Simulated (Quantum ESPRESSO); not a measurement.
## LiBr (Fm-3m): phonons against volume

Which modes of LiBr drive its thermal expansion?

Measurements to reproduce:
- volume expansion coefficient 149.4 1e-6/K and heat capacity C_P per formula unit 48.9 J/mol/K near room temperature (given in “High-Throughput Prediction of Finite-Temperature Properties using the Quasi-Harmonic Approximation”, 2016, arXiv:1603.06924)
- volume expansion coefficient 146.7 1e-6/K near room temperature (given in “Descriptors for thermal expansion in solids”, 2017, arXiv:1701.03966)

Program: Quantum ESPRESSO 7.5. Level of theory: DFT LDA, scalar-relativistic, plane waves, GBRV ultrasoft pseudopotentials. Results are calculated unless marked as measured.

## (1) Set-up

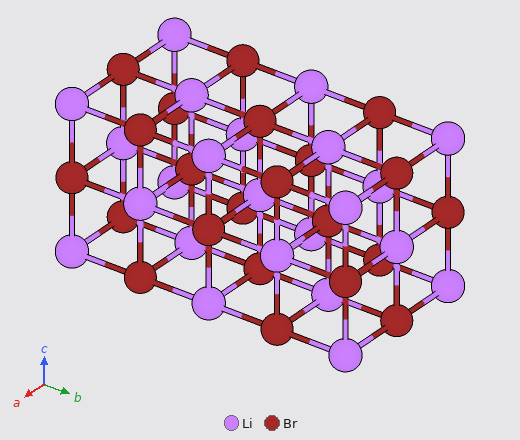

Start, viewed from a free direction; lithium purple, bromine red. 1×2×1 cells are drawn. This picture shows the conventional cell, with its axes. Some periodic images of atoms are drawn too.

## (2) A first coarse run

Before spending time, one coarse run tells the gap and the pressure of the starting cell.

The input, probe.in:

```
 &control
    calculation='scf',
    prefix='x',
    outdir='./tmp',
    pseudo_dir='./pseudo',
    tprnfor=.true.,
    tstress=.true.,
    verbosity='high',
 /
 &system
    ibrav=0,
    nat=2,
    ntyp=2,
    ecutwfc=34.0,
    ecutrho=204.0,
    occupations='smearing',
    smearing='gaussian',
    degauss=0.01,
 /
 &electrons
    conv_thr=1.0d-07,
    mixing_beta=0.7,
    electron_maxstep=100,
 /
ATOMIC_SPECIES
 Li      6.9400  Li.upf
 Br     79.9040  Br.upf
CELL_PARAMETERS angstrom
     0.000000000    2.750650000    2.750650000
     2.750650000    0.000000000    2.750650000
     2.750650000    2.750650000    0.000000000
ATOMIC_POSITIONS crystal
 Li     0.000000000   0.000000000   0.000000000
 Br     0.500000000   0.500000000   0.500000000
K_POINTS automatic
 6 6 6 0 0 0
```

Run with:

```
$ OMP_NUM_THREADS=1 mpirun -n 8 pw.x -nk 8 -in probe.in > probe.out
```

Log:

```text
Program PWSCF v.7.5

     This program is part of the open-source Quantum ESPRESSO suite
     for quantum simulation of materials; please cite
         "P. Giannozzi et al., J. Phys.:Condens. Matter 21 395502 (2009);
         "P. Giannozzi et al., J. Phys.:Condens. Matter 29 465901 (2017);
         "P. Giannozzi et al., J. Chem. Phys. 152 154105 (2020);
     in publications or presentations arising from this work. More details at

     Message from routine setup:
     using ibrav=0 with symmetry is DISCOURAGED, use correct ibrav instead

     G-vector sticks info
     --------------------
     sticks:   dense  smooth     PW     G-vecs:    dense   smooth      PW
     Sum         757     511    163                13803     7631    1363

     Using Slab Decomposition

     bravais-lattice index     =            0
     lattice parameter (alat)  =       7.3510  a.u.
     unit-cell volume          =     280.8876 (a.u.)^3
     number of atoms/cell      =            2
     number of atomic types    =            2
     number of electrons       =        10.00
     number of Kohn-Sham states=            9
     kinetic-energy cutoff     =      34.0000  Ry
     charge density cutoff     =     204.0000  Ry
     scf convergence threshold =      1.0E-07
     mixing beta               =       0.7000
     number of iterations used =            8  plain     mixing
     Exchange-correlation=  SLA  PZ   NOGX NOGC
                           (   1   1   0   0   0   0   0)

     celldm(1)=   7.351047  celldm(2)=   0.000000  celldm(3)=   0.000000
     celldm(4)=   0.000000  celldm(5)=   0.000000  celldm(6)=   0.000000

     crystal axes: (cart. coord. in units of alat)
               a(1) = (   0.000000   0.707107   0.707107 )
               a(2) = (   0.707107   0.000000   0.707107 )
               a(3) = (   0.707107   0.707107   0.000000 )

     reciprocal axes: (cart. coord. in units 2 pi/alat)
               b(1) = ( -0.707107  0.707107  0.707107 )
               b(2) = (  0.707107 -0.707107  0.707107 )
               b(3) = (  0.707107  0.707107 -0.707107 )

     PseudoPot. # 1 for Li read from file:
     ./pseudo/Li.upf
     Pseudo is Ultrasoft, Zval =  3.0
     Using radial grid of  751 points,  5 beta functions with:
                l(1) =   0
                l(2) =   0
                l(3) =   0
                l(4) =   1
                l(5) =   1
     Q(r) pseudized with 10 coefficients,  rinner =    1.150   1.150   1.150

     PseudoPot. # 2 for Br read from file:
     ./pseudo/Br.upf
     Pseudo is Ultrasoft + core correction, Zval =  7.0
     Using radial grid of  879 points,  6 beta functions with:
                l(1) =   0
                l(2) =   0
                l(3) =   1
                l(4) =   1
                l(5) =   2
                l(6) =   2
     Q(r) pseudized with  8 coefficients,  rinner =    1.100   1.100   1.100
                                                       1.100   1.100

     atomic species   valence    mass     pseudopotential
     Li                3.00     6.94000     Li( 1.00)
     Br                7.00    79.90400     Br( 1.00)

     48 Sym. Ops., with inversion, found

                                    s                        frac. trans.

      isym =  1     identity

 cryst.   s( 1) = (     1          0          0      )
                  (     0          1          0      )
                  (     0          0          1      )

 cart.    s( 1) = (  1.0000000 -0.0000000  0.0000000 )
                  ( -0.0000000  1.0000000  0.0000000 )
                  ( -0.0000000  0.0000000  1.0000000 )

      isym =  2     180 deg rotation - cart. axis [0,0,1]

 cryst.   s( 2) = (     0          1         -1      )
                  (     1          0         -1      )
                  (     0          0         -1      )

 cart.    s( 2) = ( -1.0000000  0.0000000  0.0000000 )
                  (  0.0000000 -1.0000000  0.0000000 )
                  (  0.0000000 -0.0000000  1.0000000 )

      isym =  3     180 deg rotation - cart. axis [0,1,0]

 cryst.   s( 3) = (     0         -1          1      )
                  (     0         -1          0      )
                  (     1         -1          0      )

 cart.    s( 3) = ( -1.0000000 -0.0000000 -0.0000000 )
                  (  0.0000000  1.0000000 -0.0000000 )
                  (  0.0000000  0.0000000 -1.0000000 )

      isym =  4     180 deg rotation - cart. axis [1,0,0]

 cryst.   s( 4) = (    -1          0          0      )
                  (    -1          0          1      )
                  (    -1          1          0      )

 cart.    s( 4) = (  1.0000000  0.0000000 -0.0000000 )
                  ( -0.0000000 -1.0000000 -0.0000000 )
                  ( -0.0000000 -0.0000000 -1.0000000 )

      isym =  5     180 deg rotation - cart. axis [1,1,0]

 cryst.   s( 5) = (    -1          0          1      )
[...]
cart.    s( 5) = ( -0.0000000  1.0000000 -0.0000000 )
[...]
isym =  6     180 deg rotation - cart. axis [1,-1,0]

 cryst.   s( 6) = (     0         -1          0      )
[...]
cart.    s( 6) = (  0.0000000 -1.0000000 -0.0000000 )
[...]
isym =  7      90 deg rotation - cart. axis [0,0,-1]

 cryst.   s( 7) = (     0          1          0      )
[...]
cart.    s( 7) = (  0.0000000  1.0000000  0.0000000 )
[...]
isym =  8      90 deg rotation - cart. axis [0,0,1]

 cryst.   s( 8) = (     1          0         -1      )
[...]
cart.    s( 8) = ( -0.0000000 -1.0000000  0.0000000 )
[...]
isym =  9     180 deg rotation - cart. axis [1,0,1]

 cryst.   s( 9) = (    -1          1          0      )
[...]
cart.    s( 9) = (  0.0000000  0.0000000  1.0000000 )
[...]
isym = 10     180 deg rotation - cart. axis [-1,0,1]

 cryst.   s(10) = (     0          0         -1      )
[...]
cart.    s(10) = ( -0.0000000  0.0000000 -1.0000000 )
[...]
isym = 11      90 deg rotation - cart. axis [0,1,0]

 cryst.   s(11) = (     0          0          1      )
[...]
cart.    s(11) = ( -0.0000000 -0.0000000  1.0000000 )
[...]
isym = 12      90 deg rotation - cart. axis [0,-1,0]

 cryst.   s(12) = (     1         -1          0      )
[...]
cart.    s(12) = (  0.0000000 -0.0000000 -1.0000000 )
[...]
isym = 13     180 deg rotation - cart. axis [0,1,1]

[...]
11.5181

     occupation numbers
     1.0000   1.0000   1.0000   1.0000   1.0000   0.0000   0.0000   0.0000
     0.0000

          k = 0.2357 0.2357-0.2357 (   926 PWs)   bands (ev):

   -41.5528 -11.4131  -0.6181   1.5364   1.5364   7.3299  10.1414  10.1414
    12.0504

     occupation numbers
     1.0000   1.0000   1.0000   1.0000   1.0000   0.0000   0.0000   0.0000
     0.0000

          k =-0.3536-0.3536 0.3536 (   960 PWs)   bands (ev):

   -41.5527 -11.2861  -1.1934   1.4765   1.4765   7.0883   9.6451   9.6451
    13.2713

     occupation numbers
     1.0000   1.0000   1.0000   1.0000   1.0000   0.0000   0.0000   0.0000
     0.0000

          k = 0.2357 0.0000-0.0000 (   929 PWs)   bands (ev):

   -41.5534 -11.6096   0.8388   1.4088   1.4088   7.7340  10.6345  10.6362
    12.2192

     occupation numbers
     1.0000   1.0000   1.0000   1.0000   1.0000   0.0000   0.0000   0.0000
     0.0000

          k = 0.3536 0.1179-0.1179 (   942 PWs)   bands (ev):

   -41.5529 -11.4116  -0.2493   1.1580   1.1936   8.4377   9.6753  10.4793
    11.5223

     occupation numbers
     1.0000   1.0000   1.0000   1.0000   1.0000   0.0000   0.0000   0.0000
     0.0000

          k =-0.2357-0.4714 0.4714 (   942 PWs)   bands (ev):

   -41.5525 -11.2405  -0.9810   0.7835   1.2157   8.0739   9.5199  10.4745
    12.2705

     occupation numbers
     1.0000   1.0000   1.0000   1.0000   1.0000   0.0000   0.0000   0.0000
     0.0000

          k =-0.1179-0.3536 0.3536 (   937 PWs)   bands (ev):

   -41.5526 -11.2851  -0.7774   0.6309   1.4549   8.0917  10.0232  10.1061
    11.9312

     occupation numbers
     1.0000   1.0000   1.0000   1.0000   1.0000   0.0000   0.0000   0.0000
     0.0000

          k = 0.0000-0.2357 0.2357 (   935 PWs)   bands (ev):

[...]
occupation numbers
[...]
k = 0.4714 0.0000-0.0000 (   950 PWs)   bands (ev):

[...]
occupation numbers
[...]
k =-0.1179-0.5893 0.5893 (   946 PWs)   bands (ev):

[...]
occupation numbers
[...]
k =-0.0000-0.4714 0.4714 (   955 PWs)   bands (ev):

[...]
occupation numbers
[...]
k =-0.7071 0.0000 0.0000 (   950 PWs)   bands (ev):

   -41.5523 -11.0941  -1.2080   0.5772   0.5772   7.8095   8.6538  13.0853
    13.8964

     occupation numbers
     1.0000   1.0000   1.0000   1.0000   1.0000   0.0000   0.0000   0.0000
     0.0000

          k =-0.2357-0.4714 0.7071 (   937 PWs)   bands (ev):

   -41.5525 -11.2389  -0.6087   0.3078   1.0675   9.0894   9.5950  10.1328
    12.0207

     occupation numbers
     1.0000   1.0000   1.0000   1.0000   1.0000   0.0000   0.0000   0.0000
     0.0000

          k =-0.1179-0.3536 0.5893 (   942 PWs)   bands (ev):

   -41.5523 -11.1477  -0.7224  -0.0700   0.8906   9.1747   9.4641  11.2308
    11.6410

     occupation numbers
     1.0000   1.0000   1.0000   1.0000   1.0000   0.0000   0.0000   0.0000
     0.0000

          k =-0.7071 0.2357 0.0000 (   938 PWs)   bands (ev):

   -41.5522 -11.0980  -0.8541   0.0118   0.5783   8.7143   9.8662  11.3092
    12.0604

     occupation numbers
     1.0000   1.0000   1.0000   1.0000   1.0000   0.0000   0.0000   0.0000
     0.0000

     the Fermi energy is     4.3498 ev

!    total energy              =     -61.08494287 Ry
     estimated scf accuracy    <       0.00000009 Ry
     smearing contrib. (-TS)   =      -0.00000000 Ry
     internal energy E=F+TS    =     -61.08494287 Ry

     The total energy is F=E-TS. E is the sum of the following terms:
     one-electron contribution =      -8.59878521 Ry
     hartree contribution      =       6.59410190 Ry
     xc contribution           =     -29.09831736 Ry
     ewald contribution        =     -29.98194220 Ry

     convergence has been achieved in   5 iterations

     Forces acting on atoms (cartesian axes, Ry/au):

     atom    1 type  1   force =    -0.00000000    0.00000000    0.00000000
     atom    2 type  2   force =     0.00000000   -0.00000000   -0.00000000
     The non-local contrib.  to forces
     atom    1 type  1   force =    -0.00000000   -0.00000000   -0.00000000
     atom    2 type  2   force =    -0.00000000   -0.00000000    0.00000000
     The ionic contribution  to forces
     atom    1 type  1   force =    -0.00000000   -0.00000000   -0.00000000
     atom    2 type  2   force =    -0.00000000    0.00000000   -0.00000000
     The local contribution  to forces
     atom    1 type  1   force =     0.00000000    0.00000000   -0.00000000
     atom    2 type  2   force =     0.00000000    0.00000000   -0.00000000
     The core correction contribution to forces
     atom    1 type  1   force =     0.00000000    0.00000000    0.00000000
     atom    2 type  2   force =     0.00000000   -0.00000000    0.00000000
     The Hubbard contrib.    to forces
     atom    1 type  1   force =     0.00000000    0.00000000    0.00000000
     atom    2 type  2   force =     0.00000000    0.00000000    0.00000000
     The SCF correction term to forces
     atom    1 type  1   force =    -0.00000000    0.00000000    0.00000000
     atom    2 type  2   force =    -0.00000000   -0.00000000   -0.00000000

     Total force =     0.000000     Total SCF correction =     0.000000

     Computing stress (Cartesian axis) and pressure

          total   stress  (Ry/bohr**3)                   (kbar)     P=      -28.62
  -0.00019454  -0.00000000  -0.00000000          -28.62       -0.00       -0.00
  -0.00000000  -0.00019454  -0.00000000           -0.00      -28.62       -0.00
  -0.00000000  -0.00000000  -0.00019454           -0.00       -0.00      -28.62

     kinetic stress (kbar)   4225.26     -0.00     -0.00
                               -0.00   4225.26     -0.00
                               -0.00     -0.00   4225.26

     local   stress (kbar)   4039.77      0.00      0.00
                                0.00   4039.77      0.00
                                0.00      0.00   4039.77

     nonloc. stress (kbar)  -2290.55      0.00     -0.00
                                0.00  -2290.55     -0.00
                               -0.00     -0.00  -2290.55

     hartree stress (kbar)   1151.14      0.00      0.00
                                0.00   1151.14      0.00
                                0.00      0.00   1151.14

     exc-cor stress (kbar)   8859.86      0.00      0.00
                                0.00   8859.86      0.00
                                0.00      0.00   8859.86

     corecor stress (kbar) -10780.10     -0.00      0.00
                               -0.00 -10780.10     -0.00
                                0.00     -0.00 -10780.10

     ewald   stress (kbar)  -5234.00      0.00      0.00
                                0.00  -5234.00      0.00
                                0.00      0.00  -5234.00

     hubbard stress (kbar)      0.00      0.00      0.00
                                0.00      0.00      0.00
                                0.00      0.00      0.00

     DFT-D   stress (kbar)      0.00      0.00      0.00
[...]
XDM     stress (kbar)      0.00      0.00      0.00
[...]
dft-nl  stress (kbar)      0.00      0.00      0.00
                                0.00      0.00      0.00
                                0.00      0.00      0.00

     TS-vdW  stress (kbar)      0.00      0.00      0.00
                                0.00      0.00      0.00
                                0.00      0.00      0.00

     MDB     stress (kbar)      0.00      0.00      0.00
                                0.00      0.00      0.00
                                0.00      0.00      0.00

     3D-RISM stress (kbar)      0.00      0.00      0.00
                                0.00      0.00      0.00
                                0.00      0.00      0.00

     Writing all to output data dir ./tmp/x.save/ :
     XML data file, charge density, pseudopotentials, collected wavefunctions

   JOB DONE.
```

The job ended after 1.3 s (8 MPI ranks of Arm Neoverse V1, shared host; 9.7 s of CPU time).

Numbers from this step:

- volume per atom: 20.81 Å³
- pressure: -2.862 GPa
- gap on the k-mesh: 4.642 eV

The start is under -2.9 GPa at this level and looks like an insulator or semiconductor on this mesh.

[end of part 1 of 8]

[Logs are printed without paths, hosts, clocks, repeated set-up lines and the standing remarks that a program may print on its own settings, such as how far it seeks lower states.]

[Hosts, paths, dates, database ids (printed as entryN), source tags and the programs' standing remarks are cut or masked in the printed files.]

[A step with changed settings may run another functional than the one named; its input shows which.]

[Of the runs on displaced cells, only some may be shown.]
